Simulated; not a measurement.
# Electron bands of ZnS

ZnS, cubic, space group F4̄3m (No. 216); a = 5.404 Å. The plot shows bands calculated with the PBE functional and spin–orbit coupling (a plane-wave cutoff of 1143 eV and 10 × 10 × 10 k-points). Zero is the top of the valence band.

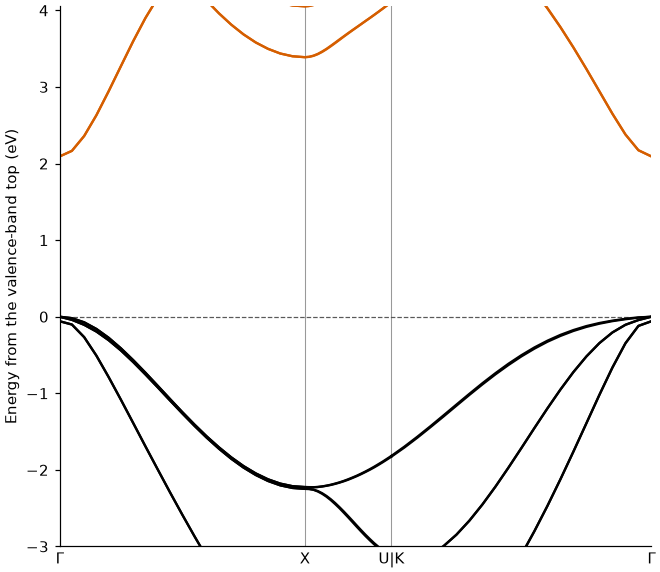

Both band edges lie at Γ on this path. The gap is 2.09 eV and direct on this path, to within 0.01 eV. Gaps from PBE tend to fall short of measured ones, often by a third or more.

| point | highest filled (eV) | lowest empty (eV) | difference (eV) |
| --- | --- | --- | --- |
| Γ | 0.00 | 2.09 | 2.09 |
| X | −2.22 | 3.39 | 5.61 |
| U | −1.82 | 4.11 | 5.92 |
| K | −1.82 | 4.11 | 5.92 |

Some of these levels lie outside the frame of the plot.

Cost of the run (SCF and bands, PBE, spin-orbit, ZnS, 2 atoms, k-mesh 10×10×10, cutoff 1142.9 eV): 13 s of wall time on 4 threads of Intel Xeon 6975P-C (Granite Rapids), shared host.
